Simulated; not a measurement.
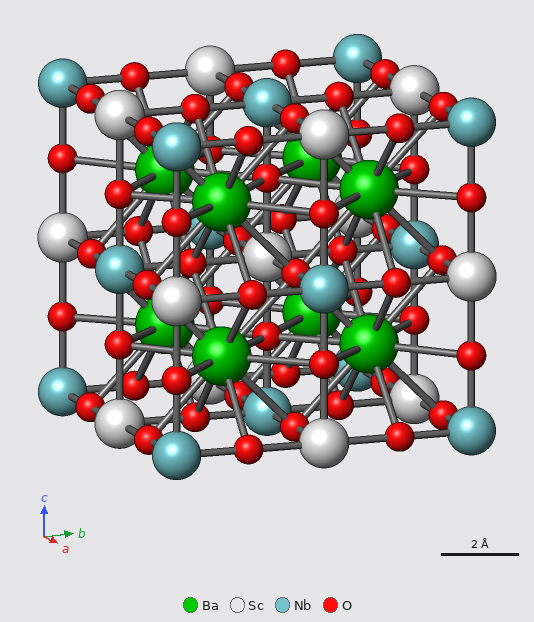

*The input geometry (ball-and-stick view of the cell 4 times as large as that of the calculation, set on its symmetry axes, seen slightly off an axis).*

# Geometry relaxation of Ba$_{2}$ScNbO$_{6}$

- system: Ba$_{2}$ScNbO$_{6}$ (10 atoms in the cell)
- method: DFT, PBE, plane waves, PAW, no spin polarisation

The structure derives from a Materials Project entry.

**Input**
```yaml
crystal:
  lattice:
    - [0.0, 4.14417038, 4.14417038]
    - [4.14417038, 0.0, 4.14417038]
    - [4.14417038, 4.14417038, 0.0]
  atoms:
    - { symbol: Ba, position: [0.25, 0.25, 0.25] }
    - { symbol: Ba, position: [0.75, 0.75, 0.75] }
    - { symbol: Sc, position: [0.5, 0.5, 0.5] }
    - { symbol: Nb, position: [0.0, 0.0, 0.0] }
    - { symbol: O, position: [0.75617541, 0.24382459, 0.24382459] }
    - { symbol: O, position: [0.24382459, 0.75617541, 0.75617541] }
    - { symbol: O, position: [0.24382459, 0.75617541, 0.24382459] }
    - { symbol: O, position: [0.75617541, 0.24382459, 0.75617541] }
    - { symbol: O, position: [0.24382459, 0.24382459, 0.75617541] }
    - { symbol: O, position: [0.75617541, 0.75617541, 0.24382459] }
basis:
  ecutwfc: 420
kpoints:
  mp_grid: { grid: [2, 2, 2] }
hamiltonian:
  xc: pbe
scf:
  occupations: { method: gaussian, width: 0.02 }
output:
  forces: true
  stress: true
  eigenvalues: true
  write_density: true
  write_potential: true
  elf: true
  volumetric_format: npy
relax:
  adjacent_minimum: "off"
  f_tol: 0.005
  max_steps: 80
  cell: { stress_tol: 0.05 }
```

Machine: 1 thread of AMD EPYC (Zen 3), 189 GiB of memory available, shared host.

Command:
```bash
dft run input.yaml --threads 1 --pin off --max-ram 2560MiB --backend cpu --events-out ev --progress --plain --runs-dir out
```

**The program's output**
```
Engine: dft, x86_64-unknown-linux-gnu
Pseudopotentials: kind: paw
Pseudopotential: Ba, paw, valence charge 10, recommended cutoff 420 eV (normal), Ba.paw
Pseudopotential: Sc, paw, valence charge 11, recommended cutoff 420 eV (normal), Sc.paw
Pseudopotential: Nb, paw, valence charge 13, recommended cutoff 420 eV (normal), Nb.paw
Pseudopotential: O, paw, valence charge 6, recommended cutoff 420 eV (normal), O.paw
Functional definition: PBE
  parameter kappa = 0.804
  parameter beta = 0.06672455060314922
  exchange = pbe_x(kappa = kappa, mu = beta*pi^2/3)
  correlation = pbe_c(beta = beta)
Crystal: 10 atoms, lattice volume = 142.345 Å³
Basis set: ecut = 420 eV, 2733 PW (Γ), exchange–correlation on 80×80×80 points (8 copies of the dense FFT grid, shifted against one another)
Bands: 50, of which v1, the nominal top of the filled ones, is band 40 counted from 1 (39 counted from 0)
Symmetry: 48 space group operations
Space group: Fm-3m (ITA 225), of the structure as read, at distance tolerance 5.2e-5 Å
k-points: 3 of 8
Non-local potential: Ba, projectors of the file, l = 0: 3, l = 1: 2, l = 2: 2, l = 3: 2
Non-local potential: Sc, projectors of the file, l = 0: 3, l = 1: 2, l = 2: 3, l = 3: 1
Non-local potential: Nb, projectors of the file, l = 0: 3, l = 1: 2, l = 2: 2, l = 3: 1
Non-local potential: O, projectors of the file, l = 0: 2, l = 1: 2, l = 2: 1
PAW form: soft (Blöchl's): semilocal exchange-correlation on the pseudo side does not see the compensation charge
PAW one-centre angular grid: Ba, 194 points (default); XC on 64 Gauss nodes
PAW one-centre angular grid: Sc, 590 points (default); XC on 64 Gauss nodes
PAW one-centre angular grid: Nb, 590 points (default); XC on 64 Gauss nodes
PAW one-centre angular grid: O, 110 points (default); XC on 64 Gauss nodes
Initial density: superposition of atomic densities (neutral atoms: chi_scale 0, normalization atom), corrected by the library's trained network
Initial wavefunctions: pseudopotential atomic-orbital guess
Functional: x = pbe(κ = 0.804, μ = 0.2195149727645171), c = pbe(β = 0.06672455060314922)
SCF iter   1: F=—  HF=-22007.923622 eV  |F-HF|=—  |Δ(HF+E_count)|=         —  Δρ=2.68e-3  dr2=1.13e-2  ethr=1.77e-3  ⟨swp⟩=7.7  Hψ=678  notcnv=0
preconditioner: auto → Resta (q_TF=auto, 2.478 Å⁻¹)  ε∞=4.2  [insulator: Δε(μ)=2.700 eV  Ē_g=14.472 eV  σ=0.020 eV  W_gap=1.00  n_scr=26 (ndim 8)  ℏωp=26.0 eV  f_vac=0.000  D(μ)=0.00/eV (n_scr^D=0)  ε∞_Penn≈4.2]
SCF iter   2: F=—  HF=-22007.922000 eV  |F-HF|=—  |Δ(HF+E_count)|=   1.62e-3  Δρ=8.51e-4  dr2=1.24e-3  ethr=1.41e-5  ⟨swp⟩=2.0  Hψ=310  notcnv=0  defer=12
SCF iter   3: F=—  HF=-22007.921976 eV  |F-HF|=—  |Δ(HF+E_count)|=   2.38e-5  Δρ=2.99e-4  dr2=1.20e-4  ethr=1.55e-6  ⟨swp⟩=2.0  Hψ=199  notcnv=0  defer=12
SCF iter   4: F=—  HF=-22007.921988 eV  |F-HF|=—  |Δ(HF+E_count)|=   1.19e-5  Δρ=4.77e-5  dr2=2.52e-6  ethr=1.50e-7  ⟨swp⟩=2.0  Hψ=205  notcnv=0  defer=12
SCF iter   5: F=—  HF=-22007.921884 eV  |F-HF|=—  |Δ(HF+E_count)|=   1.04e-4  Δρ=9.25e-6  dr2=1.45e-7  ethr=3.15e-9  ⟨swp⟩=2.3  Hψ=259  notcnv=0  defer=12
SCF iter   6: F=-22007.921885 eV  HF=-22007.921885 eV  |F-HF|=3.22e-9  |Δ(HF+E_count)|=   8.54e-8  Δρ=1.67e-6  dr2=6.15e-9  ethr=1.25e-10  ⟨swp⟩=14.3  Hψ=1079  notcnv=0
SCF 1 converged in 6 iterations: F = -22007.921885 eV  dr2 = 6.15e-9
  greatest PAW one-centre occupation: 0.999 electrons in one spin orbital (limit 2), on the Nb atom at site 3 (counted from 0), in its partial waves of l = 0
relax step   1: F+E_penalty+E_count = -22007.92188458 eV  Δ(F+E_penalty+E_count) = +0.000e0 eV  max|allowed force component| = 3.345e-1 eV/Å  Δτ_max = 0.0000 Å  P = +0.082 GPa  Ω = 142.345 Å³  (6 SCF iters, dr2 threshold 1.00e-7 eV, accepted)
Crystal: 10 atoms, lattice volume = 142.818 Å³
Basis set: ecut = 420 eV, 2741 PW (Γ), exchange–correlation on 80×80×80 points (8 copies of the dense FFT grid, shifted against one another)
Initial density: handed on by an earlier stage of this run
Initial wavefunctions: those handed on with the density
iter 1 solved again at ethr=4.08e-6 eV; its pass at ethr=3.10e-3 eV (dr2=3.27e-3 eV) is discarded
SCF iter   1: F=—  HF=-22007.931731 eV  |F-HF|=—  |Δ(HF+E_count)|=         —  Δρ=9.99e-4  dr2=3.34e-3  ethr=4.08e-6  ⟨swp⟩=3.0  Hψ=554  notcnv=0
preconditioner: auto → Resta (q_TF=auto, 2.477 Å⁻¹)  ε∞=5.2  [insulator: Δε(μ)=2.693 eV  Ē_g=11.689 eV  σ=0.020 eV  W_gap=1.00  n_scr=26 (ndim 8)  ℏωp=24.1 eV  f_vac=0.000  D(μ)=0.00/eV (n_scr^D=0)  ε∞_Penn≈5.2]
SCF iter   2: F=—  HF=-22007.931130 eV  |F-HF|=—  |Δ(HF+E_count)|=   6.01e-4  Δρ=3.62e-4  dr2=1.66e-4  ethr=4.08e-6  ⟨swp⟩=3.0  Hψ=238  notcnv=0
SCF iter   3: F=—  HF=-22007.931018 eV  |F-HF|=—  |Δ(HF+E_count)|=   1.12e-4  Δρ=1.63e-4  dr2=1.82e-5  ethr=2.07e-7  ⟨swp⟩=2.0  Hψ=168  notcnv=0
SCF iter   4: F=—  HF=-22007.931021 eV  |F-HF|=—  |Δ(HF+E_count)|=   3.59e-6  Δρ=8.01e-5  dr2=7.93e-6  ethr=2.28e-8  ⟨swp⟩=2.0  Hψ=269  notcnv=0
SCF iter   5: F=-22007.931020 eV  HF=-22007.931020 eV  |F-HF|=7.13e-8  |Δ(HF+E_count)|=   1.67e-6  Δρ=1.04e-5  dr2=7.35e-8  ethr=1.25e-9  ⟨swp⟩=10.3  Hψ=1189  notcnv=0
SCF 2 converged in 5 iterations: F = -22007.931020 eV  dr2 = 7.35e-8
relax step   2: F+E_penalty+E_count = -22007.93101977 eV  Δ(F+E_penalty+E_count) = -9.135e-3 eV  max|allowed force component| = 1.501e-2 eV/Å  Δτ_max = 0.0109 Å  P = +0.006 GPa  Ω = 142.818 Å³  energy of the carried Pulay correction = -1.471e-3 eV  (5 SCF iters, dr2 threshold 1.00e-6 eV, accepted)
Crystal: 10 atoms, lattice volume = 142.808 Å³
iter 1 solved again at ethr=6.18e-9 eV; its pass at ethr=3.10e-3 eV (dr2=4.94e-6 eV) is discarded
SCF iter   1: F=—  HF=-22007.931172 eV  |F-HF|=—  |Δ(HF+E_count)|=         —  Δρ=4.24e-5  dr2=5.05e-6  ethr=6.18e-9  ⟨swp⟩=1.7  Hψ=466  notcnv=0
preconditioner: auto → Resta (q_TF=auto, 2.477 Å⁻¹)  ε∞=5.2  [insulator: Δε(μ)=2.691 eV  Ē_g=11.681 eV  σ=0.020 eV  W_gap=1.00  n_scr=26 (ndim 8)  ℏωp=24.1 eV  f_vac=0.000  D(μ)=0.00/eV (n_scr^D=0)  ε∞_Penn≈5.2]
SCF iter   2: F=—  HF=-22007.931070 eV  |F-HF|=—  |Δ(HF+E_count)|=   1.02e-4  Δρ=1.48e-5  dr2=2.36e-7  ethr=6.18e-9  ⟨swp⟩=2.0  Hψ=185  notcnv=0
SCF iter   3: F=—  HF=-22007.931070 eV  |F-HF|=—  |Δ(HF+E_count)|=   2.88e-8  Δρ=6.07e-6  dr2=1.59e-8  ethr=1.76e-11  ⟨swp⟩=12.0  Hψ=1100  notcnv=0
SCF iter   4: F=-22007.931070 eV  HF=-22007.931070 eV  |F-HF|=5.09e-11  |Δ(HF+E_count)|=   1.32e-8  Δρ=8.34e-7  dr2=7.77e-10  ethr=1.76e-11  ⟨swp⟩=8.0  Hψ=870  notcnv=0
SCF 3 converged in 4 iterations: F = -22007.931070 eV  dr2 = 7.77e-10
relax step   3: F+E_penalty+E_count = -22007.93106990 eV  Δ(F+E_penalty+E_count) = -5.013e-5 eV  max|allowed force component| = 1.747e-4 eV/Å  Δτ_max = 0.0005 Å  P = -0.004 GPa  Ω = 142.808 Å³  energy of the carried Pulay correction = -1.442e-3 eV  (4 SCF iters, dr2 threshold 1.41e-8 eV, accepted)
Initial wavefunctions: pseudopotential atomic-orbital guess (no wavefunctions were taken with the density)
iter 1 solved again at ethr=1.91e-8 eV; its pass at ethr=3.10e-3 eV (dr2=1.53e-5 eV) is discarded
SCF iter   1: F=—  HF=-22007.931354 eV  |F-HF|=—  |Δ(HF+E_count)|=         —  Δρ=3.15e-5  dr2=3.82e-8  ethr=1.91e-8  ⟨swp⟩=4.0  Hψ=1178  notcnv=0
SCF iter   2: F=—  HF=-22007.931268 eV  |F-HF|=—  |Δ(HF+E_count)|=   8.62e-5  Δρ=1.60e-5  dr2=1.27e-8  ethr=4.78e-11  ⟨swp⟩=3.0  Hψ=332  notcnv=0
SCF iter   3: F=—  HF=-22007.931271 eV  |F-HF|=—  |Δ(HF+E_count)|=   3.28e-6  Δρ=6.26e-6  dr2=2.16e-9  ethr=1.59e-11  ⟨swp⟩=2.0  Hψ=218  notcnv=0
SCF iter   4: F=-22007.931272 eV  HF=-22007.931272 eV  |F-HF|=0.00e0  |Δ(HF+E_count)|=   5.79e-7  Δρ=1.95e-7  dr2=4.62e-11  ethr=1.00e-12  ⟨swp⟩=8.3  Hψ=957  notcnv=0
SCF 4 converged in 4 iterations: F = -22007.931272 eV  dr2 = 4.62e-11
relax step   4: F+E_penalty+E_count = -22007.93127162 eV  Δ(F+E_penalty+E_count) = -2.017e-4 eV  max|allowed force component| = 1.052e-4 eV/Å  Δτ_max = 0.0000 Å  P = +0.015 GPa  Ω = 142.808 Å³  stress off target by 1.51e-2 GPa  SCF on the basis re-selected at this cell (its energy is not comparable with the rows above)  (4 SCF iters)
```

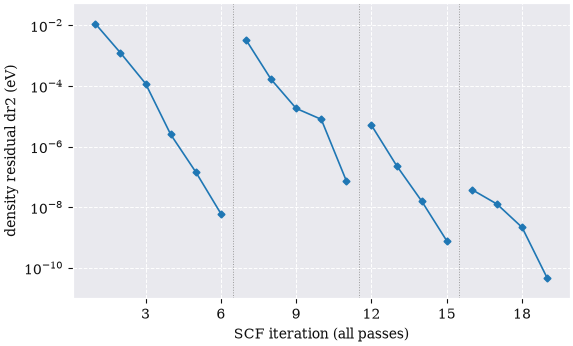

*Convergence of the self-consistent field: density residual dr2 against the SCF iteration. The dotted lines part the SCF passes of the relaxation: geometry steps, rejected trials and re-solves on a re-selected basis.*

The passes take 6, 5, 4 and 4 iterations.

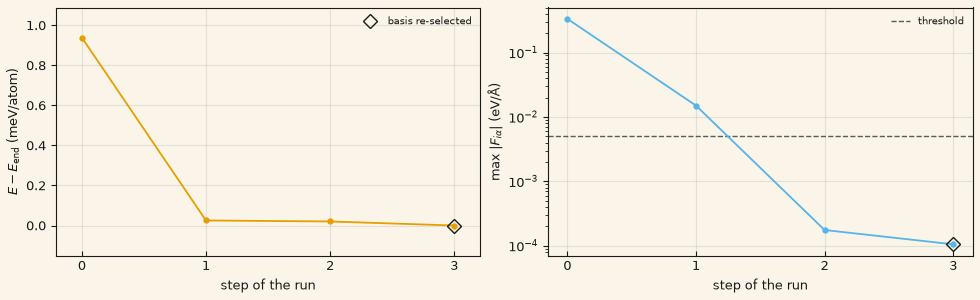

*Progress of the relaxation, step by step (the first geometry is step 0 here and step 1 in the log).*

The largest moves relative to the cell, 0.010 Å, are those of O5, O6, O7, O8, O9 and O10. Ba and Nb and Sc stay in place. The energy falls by 0.9 meV per atom in 2 geometry steps. Largest force component: 0.33 eV/Å at the start, 0.00011 eV/Å at the end. The pressure goes from 0.08 to 0.02 GPa. A last SCF at the same geometry on a re-selected plane-wave basis shifts the energy by next to nothing (0.0 meV per atom). (Atoms are counted from 1 in the order of the input.)

```
basis re-selected at this cell: Δ(F+E_penalty+E_count) = -2.017e-4 eV, ΔP = +0.019 GPa vs the last step (what re-selecting the basis moved, of the pressure what is left beyond the Pulay correction that the steps carried, after the strain that the cell walked since its last selection, with what the two solves' SCF thresholds leave and, on support functions, any second-order correction that the steps lacked; it is no measure of the basis error at this ecutwfc). This SCF's stress stands 1.51e-2 GPa from its target on what of the cell is left free (relax.cell.stress_tol is 5.00e-2 GPa) and its largest allowed force component is 1.05e-4 eV/Å (relax.f_tol is 5.00e-3 eV/Å): within both
SCF converged after 4 iterations
Free energy (F): -22007.931272 eV
Harris-Foulkes:  -22007.931272 eV  (|F-HF|=0.00e0)
Internal energy: -22007.931272 eV  (E = F + TS)
E sigma→0 (E₀):  -22007.931272 eV
Fermi energy:    10.988382 eV
--- Per-component energies (eV) ---
  E_band       = -258.748158
  E_kinetic    = 2049.370393
  E_local      = -4252.105426  (includes V_loc(G=0)·N_el)
  E_nonlocal   = 592.621346
  E_hartree    = 1521.627015
  E_xc         = -1066.714406
  E_vxc        = -1188.641184  (∫ρ·V_xc dr)
  E_paw        = -15424.479309  (= ΣΔE_a)
  E_vpaw       = -503.262053  (= ΣTr[D̂ρ^β])
  E_aug_tail   = 0.014716  (compensation charges beyond the density's cutoff)
  E_ewald      = -5428.265600
  E_smearing   = -0.000000  (= −TS)
  E_closure    = 0.000000  (closes the sum)
  Σ components = -22007.931272   (vs F -22007.931272, Δ=0.00e0)
--- Forces (eV/Å), atoms counted from 1 ---
  atom   1  Ba    -0.00000000    -0.00000000     0.00000000
  atom   2  Ba     0.00000000     0.00000000    -0.00000000
  atom   3  Sc     0.00000000     0.00000000    -0.00000000
  atom   4  Nb     0.00000000     0.00000000     0.00000000
  atom   5  O     -0.00010521     0.00000000     0.00000000
  atom   6  O      0.00010521    -0.00000000    -0.00000000
  atom   7  O     -0.00000000    -0.00010521     0.00000000
  atom   8  O      0.00000000     0.00010521    -0.00000000
  atom   9  O     -0.00000000    -0.00000000    -0.00010521
  atom  10  O      0.00000000    -0.00000000     0.00010521
  max |Σ_I F_I| component: 4.43e-18 eV/Å
--- Stress (GPa, compression-positive) ---
        0.015073       0.000000      -0.000000
        0.000000       0.015073      -0.000000
       -0.000000      -0.000000       0.015073
  P = ⅓ Tr σ = 0.0151 GPa (0.151 kbar)
--- Band table (eV) ---
  k-point 0: bands = ["-44.9612", "-37.8650", "-21.1078", "-21.1078", "-21.1078", "-16.5628", "-16.5628", "-16.5628", "-15.4719", "-15.3192", "-6.9055", "-6.4842", "-6.4842", "-5.8806", "-5.8806", "-5.8806", "-1.1459", "-1.1459", "-1.1459", "-0.6220", "-0.6220", "-0.6220", "5.8097", "5.8406", "5.8406", "6.9655", "6.9655", "6.9655", "7.8141", "7.8141", "7.8141", "8.6209", "8.6209", "8.6209", "9.4013", "9.4013", "9.4013", "9.6427", "9.6427", "9.6427", "12.3340", "12.3340", "12.3340", "14.4759", "14.4759", "15.4186", "15.4186", "15.4186", "15.5282", "15.5282"]
  k-point 1: bands = ["-44.9612", "-37.8650", "-21.1094", "-21.1077", "-21.1077", "-16.5740", "-16.5644", "-16.5644", "-15.3837", "-15.3773", "-6.7423", "-6.3978", "-6.3870", "-6.3870", "-6.0379", "-6.0379", "-0.7760", "-0.7760", "-0.7366", "-0.7366", "-0.3862", "-0.3736", "6.0942", "6.2902", "6.2902", "6.6991", "6.8798", "6.8798", "7.1002", "7.5309", "7.5309", "7.6540", "7.7745", "7.7745", "8.8868", "8.8868", "8.9966", "9.0443", "9.0443", "9.2121", "13.4234", "13.4234", "13.4333", "14.5035", "14.5035", "14.6179", "16.6126", "16.6126", "16.6551", "16.6551"]
  k-point 2: bands = ["-44.9612", "-37.8650", "-21.1098", "-21.1082", "-21.1082", "-16.5738", "-16.5634", "-16.5634", "-15.3901", "-15.3604", "-7.0580", "-6.6673", "-6.4610", "-6.0059", "-6.0059", "-5.8522", "-0.6894", "-0.6894", "-0.5288", "-0.5288", "-0.3929", "-0.3928", "5.4058", "5.7458", "5.8284", "6.2461", "6.8163", "6.8163", "7.4506", "7.4506", "7.8217", "7.9654", "8.1896", "8.1896", "8.4374", "8.7231", "8.7231", "9.0543", "9.0543", "9.5947", "12.4201", "13.9088", "13.9088", "14.9089", "14.9089", "15.2380", "15.5135", "15.9174", "16.2689", "16.6014"]
--- Relaxed structure (3 steps of the walk, 3 accepted, 1 SCFs on fresh bases) ---
  F+E_penalty+E_count = -22007.93127162 eV   max|allowed force component| = 1.052e-4 eV/Å   (the final SCF, on the basis selected at the relaxed cell)
  cell:  # Å, volume = 142.8082 Å³
    - [-1.528611609868677e-34, 4.148658846217819, 4.14865884621782]
    - [4.148658846217819, 5.031679882484395e-34, 4.14865884621782]
    - [4.148658846217819, 4.148658846217819, -9.553822561679223e-35]
  atoms:
    - { symbol: Ba, position: [0.25, 0.25, 0.25] }
    - { symbol: Ba, position: [0.75, 0.75, 0.7500000000000004] }
    - { symbol: Sc, position: [0.5, 0.5, 0.5] }
    - { symbol: Nb, position: [-4.447557711720717e-20, -4.316747190787757e-20, 4.4475577117207163e-20] }
    - { symbol: O, position: [0.7574398007252545, 0.24256019927474542, 0.24256019927474548] }
    - { symbol: O, position: [0.24256019927474515, 0.7574398007252549, 0.7574398007252547] }
    - { symbol: O, position: [0.24256019927474542, 0.7574398007252545, 0.24256019927474548] }
    - { symbol: O, position: [0.7574398007252549, 0.24256019927474515, 0.7574398007252547] }
    - { symbol: O, position: [0.24256019927474534, 0.24256019927474534, 0.7574398007252546] }
    - { symbol: O, position: [0.7574398007252545, 0.7574398007252545, 0.24256019927474548] }
```

**Trajectory as extended XYZ (Å, eV, eV/Å), 4 frames, from step=1 to step=4**
```
10
Lattice="0.0000 4.1442 4.1442 4.1442 0.0000 4.1442 4.1442 4.1442 0.0000" Properties=species:S:1:pos:R:3:forces:R:3 step=1 energy=-22007.92188 pressure_GPa=0.08
Ba    2.0721    2.0721    2.0721    0.0000   0.0000   0.0000
Ba    6.2163    6.2163    6.2163    0.0000   0.0000   0.0000
Sc    4.1442    4.1442    4.1442    0.0000   0.0000   0.0000
Nb    0.0000    0.0000    0.0000    0.0000   0.0000   0.0000
O     2.0209    4.1442    4.1442   -0.3345   0.0000   0.0000
O     6.2674    4.1442    4.1442    0.3345   0.0000   0.0000
O     4.1442    2.0209    4.1442    0.0000  -0.3345   0.0000
O     4.1442    6.2674    4.1442    0.0000   0.3345   0.0000
O     4.1442    4.1442    2.0209    0.0000   0.0000  -0.3345
O     4.1442    4.1442    6.2674    0.0000   0.0000   0.3345
10
Lattice="0.0000 4.1488 4.1488 4.1488 0.0000 4.1488 4.1488 4.1488 0.0000" Properties=species:S:1:pos:R:3:forces:R:3 step=2 energy=-22007.93102 pressure_GPa=0.01
Ba    2.0744    2.0744    2.0744    0.0000   0.0000   0.0000
Ba    6.2231    6.2231    6.2231    0.0000   0.0000   0.0000
Sc    4.1488    4.1488    4.1488    0.0000   0.0000   0.0000
Nb    0.0000    0.0000    0.0000    0.0000   0.0000   0.0000
O     2.0122    4.1488    4.1488    0.0150   0.0000   0.0000
O     6.2853    4.1488    4.1488   -0.0150   0.0000   0.0000
O     4.1488    2.0122    4.1488    0.0000   0.0150   0.0000
O     4.1488    6.2853    4.1488    0.0000  -0.0150   0.0000
O     4.1488    4.1488    2.0122    0.0000   0.0000   0.0150
O     4.1488    4.1488    6.2853    0.0000   0.0000  -0.0150
10
Lattice="0.0000 4.1487 4.1487 4.1487 0.0000 4.1487 4.1487 4.1487 0.0000" Properties=species:S:1:pos:R:3:forces:R:3 step=3 energy=-22007.93107 pressure_GPa=-0.00
Ba    2.0743    2.0743    2.0743    0.0000   0.0000   0.0000
Ba    6.2230    6.2230    6.2230    0.0000   0.0000   0.0000
Sc    4.1487    4.1487    4.1487    0.0000   0.0000   0.0000
Nb    0.0000    0.0000    0.0000    0.0000   0.0000   0.0000
O     2.0126    4.1487    4.1487   -0.0002   0.0000   0.0000
O     6.2847    4.1487    4.1487    0.0002   0.0000   0.0000
O     4.1487    2.0126    4.1487    0.0000  -0.0002   0.0000
O     4.1487    6.2847    4.1487    0.0000   0.0002   0.0000
O     4.1487    4.1487    2.0126    0.0000   0.0000  -0.0002
O     4.1487    4.1487    6.2847    0.0000   0.0000   0.0002
10
Lattice="0.0000 4.1487 4.1487 4.1487 0.0000 4.1487 4.1487 4.1487 0.0000" Properties=species:S:1:pos:R:3:forces:R:3 step=4 energy=-22007.93127 pressure_GPa=0.02
Ba    2.0743    2.0743    2.0743    0.0000   0.0000   0.0000
Ba    6.2230    6.2230    6.2230    0.0000   0.0000   0.0000
Sc    4.1487    4.1487    4.1487    0.0000   0.0000   0.0000
Nb    0.0000    0.0000    0.0000    0.0000   0.0000   0.0000
O     2.0126    4.1487    4.1487   -0.0001   0.0000   0.0000
O     6.2847    4.1487    4.1487    0.0001   0.0000   0.0000
O     4.1487    2.0126    4.1487    0.0000  -0.0001   0.0000
O     4.1487    6.2847    4.1487    0.0000   0.0001   0.0000
O     4.1487    4.1487    2.0126    0.0000   0.0000  -0.0001
O     4.1487    4.1487    6.2847    0.0000   0.0000   0.0001
```

**Results in brief**

| quantity | value |
| --- | --- |
| outcome | converged |
| space group (tolerance 0.01 Å) | Fm-3m (225) |
| electrons treated | 80 |
| free energy | −22007.9313 eV |
| Fermi energy | 10.988 eV |
| gap on the k-point mesh | 2.69 eV |
| pressure | 0.02 GPa |
| final volume | 142.81 Å³ |
| largest force (length of the vector) at the end | under 0.001 eV/Å |
| final cell | a = 5.867 Å, b = 5.867 Å, c = 5.867 Å, α = 60.00°, β = 60.00°, γ = 60.00° |
| wall time | 22 s |
| peak memory | 0.45 GiB |

**Remarks**

These settings are looser than, or depart from, a standard set-up, so the numbers are not reference values for this system.
